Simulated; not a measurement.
# Cr2AgS4: which magnetic order is lowest, part 2 of 2

Does Cr2AgS4 prefer parallel or opposed moments?

Plane-wave spin-polarised DFT; first run at LDA with U = 4.55 eV on Cr d; each input names its own settings.

So far, largest site moment (μB): step 2 (order 1, typed as ferro ++) 2.98; step 3 (run 2 (antiferro +−)) 2.91.

**4. Start 3: antiferro q=(1/2,0,1/2) +−+−**

Level of this step: LDA with U = 4.55 eV on Cr d; plane-wave spin-polarised DFT, collinear, default PAW files, self-consistent single point.

Wavevectors q are in fractions of the reciprocal vectors of the first cell as typed.

The shells start from the occupation matrices of the lowest run so far, in the hope that the orders share one orbital state.

The cell is doubled to 14 atoms to hold this order.

Input file input.yaml:

```yaml
crystal:
  lattice:
    - [11.89618, 0.0, 0.0]
    - [0.0, 3.469941, 0.0]
    - [5.742399, 0.0, 6.37946]
  atoms:
    - { symbol: Cr, position: [0.25, 0.5, 0.0], spin: 3.0 }
    - { symbol: Cr, position: [0.75, 0.5, 0.0], spin: -3.0 }
    - { symbol: Cr, position: [0.0, 0.0, 0.0], spin: 3.0 }
    - { symbol: Cr, position: [0.5, 0.0, 0.0], spin: -3.0 }
    - { symbol: Ag, position: [0.75, 0.0, 0.5] }
    - { symbol: Ag, position: [0.25, 0.0, 0.5] }
    - { symbol: S, position: [0.768015, 0.0, 0.794046] }
    - { symbol: S, position: [0.268015, 0.0, 0.794046] }
    - { symbol: S, position: [0.0173195, 0.5, 0.790981] }
    - { symbol: S, position: [0.5173195, 0.5, 0.790981] }
    - { symbol: S, position: [0.9826805, 0.5, 0.209019] }
    - { symbol: S, position: [0.4826805, 0.5, 0.209019] }
    - { symbol: S, position: [0.231985, 0.0, 0.205954] }
    - { symbol: S, position: [0.731985, 0.0, 0.205954] }
magnetization:
  spin_polarized: true
kpoints:
  mp_grid: { grid: [2, 8, 4] }
hamiltonian:
  xc: lda
  hubbard:
    occupation_matrices:
      a0_more:
        matrix:
          - [0.9817, -0.0054, 0.0, -0.006, 0.0]
          - [-0.0054, 0.6874, 0.0, -0.1865, 0.0]
          - [0.0, 0.0, 0.6947, 0.0, 0.1956]
          - [-0.006, -0.1865, 0.0, 0.8547, 0.0]
          - [0.0, 0.0, 0.1956, 0.0, 0.8452]
      a0_less:
        matrix:
          - [0.0632, 0.0025, 0.0, 0.0014, 0.0]
          - [0.0025, 0.1878, 0.0, 0.0854, 0.0]
          - [0.0, 0.0, 0.1924, 0.0, -0.0894]
          - [0.0014, 0.0854, 0.0, 0.1286, 0.0]
          - [0.0, 0.0, -0.0894, 0.0, 0.1352]
      a1_more:
        matrix:
          - [0.9874, 0.0069, 0.0, 0.0063, 0.0]
          - [0.0069, 0.7109, 0.0, -0.1933, 0.0]
          - [0.0, 0.0, 0.6883, 0.0, 0.1872]
          - [0.0063, -0.1933, 0.0, 0.8373, 0.0]
          - [0.0, 0.0, 0.1872, 0.0, 0.8555]
      a1_less:
        matrix:
          - [0.0656, -0.0024, 0.0, -0.0027, 0.0]
          - [-0.0024, 0.1892, 0.0, 0.0924, 0.0]
          - [0.0, 0.0, 0.1886, 0.0, -0.0854]
          - [-0.0027, 0.0924, 0.0, 0.1327, 0.0]
          - [0.0, 0.0, -0.0854, 0.0, 0.1237]
    sites:
      - { site: 0, l: d, u_eff: 4.55, starting_ns: [{ spin: up, occupation_matrix: a0_more }, { spin: down, occupation_matrix: a0_less }] }
      - { site: 1, l: d, u_eff: 4.55, starting_ns: [{ spin: up, occupation_matrix: a0_less }, { spin: down, occupation_matrix: a0_more }] }
      - { site: 2, l: d, u_eff: 4.55, starting_ns: [{ spin: up, occupation_matrix: a1_more }, { spin: down, occupation_matrix: a1_less }] }
      - { site: 3, l: d, u_eff: 4.55, starting_ns: [{ spin: up, occupation_matrix: a1_less }, { spin: down, occupation_matrix: a1_more }] }
    projectors: ortho-atomic
scf:
  occupations: { method: fermi_dirac, width: 0.05 }
  lower_state_search: "off"
checkpoint:
  write: ground.run
  compress: false
  write_wavefunctions: false
  write_every: 100000
```

Run with:

```bash
> dft run input.yaml --threads 4 --pin off --max-ram 8192MiB --backend cpu --events-out ev --progress --plain --runs-dir out
```

Numbers of over 12 decimals in the logs are rounded to 6 here.

The log of the run:

```text
[...]
Crystal: 14 atoms, lattice volume = 263.338 Å³
Basis set: ecut = 420 eV, 5151 PW (Γ)
Bands: 93, of which v1, the nominal top of the filled ones, is band 71 counted from 1 (70 counted from 0)
Symmetry: 2 space group operations
[...]
k-points: 30 of 64 (time reversal used)
[...]
Starting moments: Σ|m| = 12 μB on 4 of 14 sites
[...]
Free energy (F): -35158.560165 eV
[...]
Internal energy: -35158.504098 eV  (E = F + TS)
E sigma→0 (E₀):  -35158.532131 eV
Entropy (-TS):   -0.056066 eV (-4.005 meV/atom)
Fermi energy:    7.966857 eV
[...]
--- Specified on-site occupations, and those of the state reported ---
  electrons in the specified blocks: 19.1002 specified, 19.0811 found
[...]
Occupation matrices written to <dir>
[key lines of the parts left out:]
SCF converged after 19 iterations
Magnetization: 0.0000 μB (71.0000 up, 71.0000 down)
```

The job ended after 36 s (4 threads of Arm Neoverse V1, shared host; peak memory 1.5 GiB; 2.4 min of CPU time).

Site moment by atom:

```tsv
atom	site moment (μB)
Cr1	2.93
Cr2	-2.93
Cr3	2.96
Cr4	-2.96
Ag5	0.01
Ag6	-0.01
S7	0.16
S8	-0.16
S9	-0.07
S10	0.07
S11	-0.16
S12	0.16
S13	-0.05
S14	0.05
```

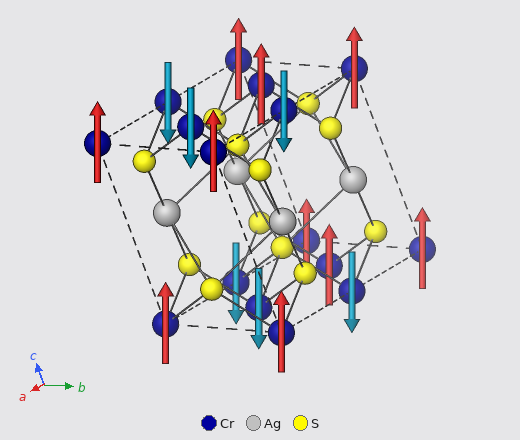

Site moment as arrows, the longest 2.96 μB. Up and down stand for the sign. Arrows give size and sign along the axis of quantisation, drawn up and down the page. The two directions have two colours. Bonds to atoms that aren't drawn are left out. Some periodic images of atoms are drawn too.

The run ends antiferromagnetic, with moments up to 2.96 μB, 9.32 meV an atom above the first run in free energy.

**5. Order 4, typed as antiferro q=(0,1/2,1/2) +−+−**

A self-consistent run from these starting moments shows which magnetic state they lead to.

The shells start from the occupation matrices of the lowest run so far, in the hope that the orders share one orbital state.

The cell is doubled to 14 atoms to hold this order.

This run holds the same structure in another cell (a 11.896 → 5.948 Å, b 3.470 → 6.940 Å, c 8.583 → 7.265 Å, α 90.0 → 61.5°, β 48.0 → 91.6°).

input.yaml, the sections that differ from step 4:

```yaml
crystal:
  lattice:
    - [5.94809, 0.0, 0.0]
    - [0.0, 6.939882, 0.0]
    - [-0.205691, 3.469941, 6.37946]
  atoms:
    - { symbol: Cr, position: [0.5, 0.25, 0.0], spin: 3.0 }
    - { symbol: Cr, position: [0.5, 0.75, 0.0], spin: -3.0 }
    - { symbol: Cr, position: [0.0, 0.0, 0.0], spin: 3.0 }
    - { symbol: Cr, position: [0.0, 0.5, 0.0], spin: -3.0 }
    - { symbol: Ag, position: [0.0, 0.75, 0.5] }
    - { symbol: Ag, position: [0.0, 0.25, 0.5] }
    - { symbol: S, position: [0.330076, 0.602977, 0.794046] }
    - { symbol: S, position: [0.330076, 0.102977, 0.794046] }
    - { symbol: S, position: [0.82562, 0.8545095, 0.790981] }
    - { symbol: S, position: [0.82562, 0.3545095, 0.790981] }
    - { symbol: S, position: [0.17438, 0.1454905, 0.209019] }
    - { symbol: S, position: [0.17438, 0.6454905, 0.209019] }
    - { symbol: S, position: [0.669924, 0.897023, 0.205954] }
    - { symbol: S, position: [0.669924, 0.397023, 0.205954] }
kpoints:
  mp_grid: { grid: [4, 4, 4] }
# magnetization, hamiltonian, scf, checkpoint: as in step 4
```

The log of the run:

```text
[...]
Crystal: 14 atoms, lattice volume = 263.338 Å³
Basis set: ecut = 420 eV, 5133 PW (Γ)
Bands: 93, of which v1, the nominal top of the filled ones, is band 71 counted from 1 (70 counted from 0)
Symmetry: 2 space group operations
[...]
k-points: 24 of 64 (time reversal used)
[...]
Starting moments: Σ|m| = 12 μB on 4 of 14 sites
[...]
Free energy (F): -35158.471575 eV
[...]
Internal energy: -35158.410170 eV  (E = F + TS)
E sigma→0 (E₀):  -35158.440872 eV
Entropy (-TS):   -0.061405 eV (-4.386 meV/atom)
Fermi energy:    7.975641 eV
[...]
--- Specified on-site occupations, and those of the state reported ---
  electrons in the specified blocks: 19.1002 specified, 19.0730 found
[...]
Occupation matrices written to <dir>
[key lines of the parts left out:]
SCF converged after 20 iterations
Magnetization: 0.0000 μB (71.0000 up, 71.0000 down)
```

Elapsed: 28 s, on 4 threads; peak memory 1.3 GiB.

The run ends antiferromagnetic, with moments up to 2.92 μB, 15.6 meV an atom above the first run in free energy.

**6. Start 5: antiferro q=(1/2,1/2,0) +−+−**

To compare like with like, the orbital state of the lowest run so far is carried over.

The cell is doubled to 14 atoms to hold this order.

This run holds the same structure in another cell (a 5.948 → 11.896 Å, b 6.940 → 6.886 Å, c 7.265 → 6.383 Å, α 61.5 → 91.6°, β 91.6 → 91.8°, γ 90.0 → 30.3°).

input.yaml, the sections that differ from step 5:

```yaml
crystal:
  lattice:
    - [11.89618, 0.0, 0.0]
    - [5.94809, 3.469941, 0.0]
    - [-0.205691, 0.0, 6.37946]
  atoms:
    - { symbol: Cr, position: [0.0, 0.5, 0.0], spin: 3.0 }
    - { symbol: Cr, position: [0.5, 0.5, 0.0], spin: -3.0 }
    - { symbol: Cr, position: [0.0, 0.0, 0.0], spin: 3.0 }
    - { symbol: Cr, position: [0.5, 0.0, 0.0], spin: -3.0 }
    - { symbol: Ag, position: [0.0, 0.0, 0.5] }
    - { symbol: Ag, position: [0.5, 0.0, 0.5] }
    - { symbol: S, position: [0.165038, 0.0, 0.794046] }
    - { symbol: S, position: [0.665038, 0.0, 0.794046] }
    - { symbol: S, position: [0.16281, 0.5, 0.790981] }
    - { symbol: S, position: [0.66281, 0.5, 0.790981] }
    - { symbol: S, position: [0.83719, 0.5, 0.209019] }
    - { symbol: S, position: [0.33719, 0.5, 0.209019] }
    - { symbol: S, position: [0.334962, 0.0, 0.205954] }
    - { symbol: S, position: [0.834962, 0.0, 0.205954] }
kpoints:
  mp_grid: { grid: [2, 8, 4] }
# magnetization, hamiltonian, scf, checkpoint: as in step 5
```

The log of the run:

```text
[...]
Crystal: 14 atoms, lattice volume = 263.338 Å³
Basis set: ecut = 420 eV, 5177 PW (Γ)
Bands: 93, of which v1, the nominal top of the filled ones, is band 71 counted from 1 (70 counted from 0)
Symmetry: 2 space group operations
[...]
k-points: 36 of 64
[...]
Starting moments: Σ|m| = 12 μB on 4 of 14 sites
[...]
Free energy (F): -35158.423661 eV
[...]
Internal energy: -35158.363727 eV  (E = F + TS)
E sigma→0 (E₀):  -35158.393694 eV
Entropy (-TS):   -0.059934 eV (-4.281 meV/atom)
Fermi energy:    7.992876 eV
[...]
--- Specified on-site occupations, and those of the state reported ---
  electrons in the specified blocks: 19.1002 specified, 19.0686 found
[...]
Occupation matrices written to <dir>
[key lines of the parts left out:]
SCF converged after 23 iterations
Magnetization: 0.0000 μB (71.0000 up, 71.0000 down)
```

Run time: 39 s. Hardware: 4 threads; peak memory 1.9 GiB; 2.5 min of CPU time.

The run ends antiferromagnetic, with moments up to 2.91 μB, 19.1 meV an atom above the first run in free energy.

**7. Start 6: antiferro q=(0,0,1/2) +−−+**

The shells start from the occupation matrices of the lowest run so far, in the hope that the orders share one orbital state.

The cell is doubled to 14 atoms to hold this order.

This run holds the same structure in another cell (a 11.896 → 5.948 Å, b 6.886 → 3.470 Å, c 6.383 → 12.766 Å, α 91.6 → 90.0°, γ 30.3 → 90.0°).

Input file input.yaml:

```yaml
crystal:
  lattice:
    - [5.94809, 0.0, 0.0]
    - [0.0, 3.469941, 0.0]
    - [-0.411382, 0.0, 12.75892]
  atoms:
    - { symbol: Cr, position: [0.5, 0.5, 0.0], spin: 3.0 }
    - { symbol: Cr, position: [0.5, 0.5, 0.5], spin: -3.0 }
    - { symbol: Cr, position: [0.0, 0.0, 0.0], spin: -3.0 }
    - { symbol: Cr, position: [0.0, 0.0, 0.5], spin: 3.0 }
    - { symbol: Ag, position: [0.0, 0.0, 0.25] }
    - { symbol: Ag, position: [0.0, 0.0, 0.75] }
    - { symbol: S, position: [0.330076, 0.0, 0.397023] }
    - { symbol: S, position: [0.330076, 0.0, 0.897023] }
    - { symbol: S, position: [0.82562, 0.5, 0.3954905] }
    - { symbol: S, position: [0.82562, 0.5, 0.8954905] }
    - { symbol: S, position: [0.17438, 0.5, 0.1045095] }
    - { symbol: S, position: [0.17438, 0.5, 0.6045095] }
    - { symbol: S, position: [0.669924, 0.0, 0.102977] }
    - { symbol: S, position: [0.669924, 0.0, 0.602977] }
magnetization:
  spin_polarized: true
kpoints:
  mp_grid: { grid: [4, 8, 2] }
hamiltonian:
  xc: lda
  hubbard:
    occupation_matrices:
      a0_more:
        matrix:
          - [0.9817, -0.0054, 0.0, -0.006, 0.0]
          - [-0.0054, 0.6874, 0.0, -0.1865, 0.0]
          - [0.0, 0.0, 0.6947, 0.0, 0.1956]
          - [-0.006, -0.1865, 0.0, 0.8547, 0.0]
          - [0.0, 0.0, 0.1956, 0.0, 0.8452]
      a0_less:
        matrix:
          - [0.0632, 0.0025, 0.0, 0.0014, 0.0]
          - [0.0025, 0.1878, 0.0, 0.0854, 0.0]
          - [0.0, 0.0, 0.1924, 0.0, -0.0894]
          - [0.0014, 0.0854, 0.0, 0.1286, 0.0]
          - [0.0, 0.0, -0.0894, 0.0, 0.1352]
      a1_more:
        matrix:
          - [0.9874, 0.0069, 0.0, 0.0063, 0.0]
          - [0.0069, 0.7109, 0.0, -0.1933, 0.0]
          - [0.0, 0.0, 0.6883, 0.0, 0.1872]
          - [0.0063, -0.1933, 0.0, 0.8373, 0.0]
          - [0.0, 0.0, 0.1872, 0.0, 0.8555]
      a1_less:
        matrix:
          - [0.0656, -0.0024, 0.0, -0.0027, 0.0]
          - [-0.0024, 0.1892, 0.0, 0.0924, 0.0]
          - [0.0, 0.0, 0.1886, 0.0, -0.0854]
          - [-0.0027, 0.0924, 0.0, 0.1327, 0.0]
          - [0.0, 0.0, -0.0854, 0.0, 0.1237]
    sites:
      - { site: 0, l: d, u_eff: 4.55, starting_ns: [{ spin: up, occupation_matrix: a0_more }, { spin: down, occupation_matrix: a0_less }] }
      - { site: 1, l: d, u_eff: 4.55, starting_ns: [{ spin: up, occupation_matrix: a0_less }, { spin: down, occupation_matrix: a0_more }] }
      - { site: 2, l: d, u_eff: 4.55, starting_ns: [{ spin: up, occupation_matrix: a1_less }, { spin: down, occupation_matrix: a1_more }] }
      - { site: 3, l: d, u_eff: 4.55, starting_ns: [{ spin: up, occupation_matrix: a1_more }, { spin: down, occupation_matrix: a1_less }] }
    projectors: ortho-atomic
scf:
  occupations: { method: fermi_dirac, width: 0.05 }
  lower_state_search: "off"
checkpoint:
  write: ground.run
  compress: false
  write_wavefunctions: false
  write_every: 100000
```

The log of the run:

```text
[...]
Crystal: 14 atoms, lattice volume = 263.338 Å³
Basis set: ecut = 420 eV, 5137 PW (Γ)
Bands: 93, of which v1, the nominal top of the filled ones, is band 71 counted from 1 (70 counted from 0)
Symmetry: 4 space group operations
[...]
k-points: 30 of 64
[...]
Starting moments: Σ|m| = 12 μB on 4 of 14 sites
[...]
Free energy (F): -35158.436769 eV
[...]
Internal energy: -35158.377661 eV  (E = F + TS)
E sigma→0 (E₀):  -35158.407215 eV
Entropy (-TS):   -0.059109 eV (-4.222 meV/atom)
Fermi energy:    7.987922 eV
[...]
--- Specified on-site occupations, and those of the state reported ---
  electrons in the specified blocks: 19.1002 specified, 19.0723 found
[...]
Occupation matrices written to <dir>
[key lines of the parts left out:]
SCF converged after 20 iterations
Magnetization: 0.0000 μB (71.0000 up, 71.0000 down)
```

Wall time 20 s (4 threads); peak memory 1.6 GiB; 80 s of CPU time.

The run ends antiferromagnetic, with moments up to 2.91 μB, 18.1 meV an atom above the first run in free energy.

**8. Ranking**

Lowest of the starts tried; no proof of the ground state. Ranking, by row:

```tsv
typed order	final state	order kept	energy over the lowest (meV an atom)	energy (meV a magnetic atom)	largest moment (μB)	net moment (μB a cell)	atoms
ferro ++	ferromagnetic	yes	0	0	2.976	5.458	7
antiferro q=(1/2,0,1/2) +-+-	antiferromagnetic	yes	9.321	32.62	2.956	0	14
antiferro q=(0,1/2,1/2) +-+-	antiferromagnetic	yes	15.65	54.77	2.925	0	14
antiferro q=(0,0,1/2) +--+	antiferromagnetic	yes	18.14	63.47	2.91	0	14
antiferro +-	antiferromagnetic	yes	18.4	64.4	2.911	0.08	7
antiferro q=(1/2,1/2,0) +-+-	antiferromagnetic	yes	19.07	66.75	2.911	0	14
```

**9. Do the couplings give these energies?**

Couplings from a run on the lowest state (constrained moments), for some of the shells:

```tsv
pair	distance (Å)	mean J (meV)	range within the shell (meV)
Cr–Cr	3.44	6.37	0
Cr–Cr	3.47	6.79	0.45
Cr–Cr	5.95	1.12	0.16
Cr–Cr	5.99	1.01	0
Cr–Cr	6.38	0.159	0.45
Cr–Cr	6.89	-0.771	0.29
Cr–Cr	6.94	-0.679	0.14
Cr–Cr	7.17	0.183	0
```

With E = −Σ J e·e over ordered pairs, summed pair by pair out to 11.90 Å, the orders cost (meV a magnetic atom):

```tsv
typed order	self-consistent	from the couplings
ferro ++	0.0	0.0
antiferro q=(1/2,0,1/2) +-+-	32.6	33.4
antiferro q=(0,1/2,1/2) +-+-	54.8	56.0
antiferro q=(0,0,1/2) +--+	63.5	63.5
antiferro +-	64.4	64.8
antiferro q=(1/2,1/2,0) +-+-	66.8	68.2
```

**10. Summary of results**

```
lowest state found                : ferromagnetic (typed ferro ++)
largest site moment in that state : 2.98 μB
net moment a cell in that state   : 5.46 μB
next state                        : antiferromagnetic, 32.6 meV a magnetic atom higher
```

**Reading.** Of the runs that finished, the ferromagnetic state from the start «ferro ++» lies lowest, with moments up to 2.98 μB, 33 meV a magnetic atom below the next, an antiferromagnetic state. The moments on Cr change by no more than 3 % between the orders, so they keep their size. The couplings rank the orders as the self-consistent runs do; the largest miss is 1.43 meV, on an order at 66.8 meV.

**Limits.** Only free energies at a smearing of 0.05 eV are compared; with states at the Fermi level the differences shift at zero width. Only the starts of this study were tried; further patterns, canted and longer-period orders are not in the ranking. The cell is a computed entry of a database, at its computed volume; whether it is the phase that this substance takes at low temperature was not checked, so the results belong to this structure alone. This state has no gap, for one spin at least. Whether the real crystal is a metal was not checked: correlation or a distortion that this level or cell lacks can open a gap in such compounds, and a U can create order in a metal.

[Logs and program files are shortened in this print: banners, set-up blocks, solver, clock and traceback lines can be left out without a mark of their own.]

[Logs are printed without paths, hosts, clocks, repeated set-up lines and the standing remarks that a program may print on its own settings, such as how far it seeks lower states.]

[Hosts, paths, dates, database ids (printed as entryN), source tags and the programs' standing remarks are cut or masked in the printed files.]

[Where a cell is said to come from a database of computed structures, the database is the Materials Project.]
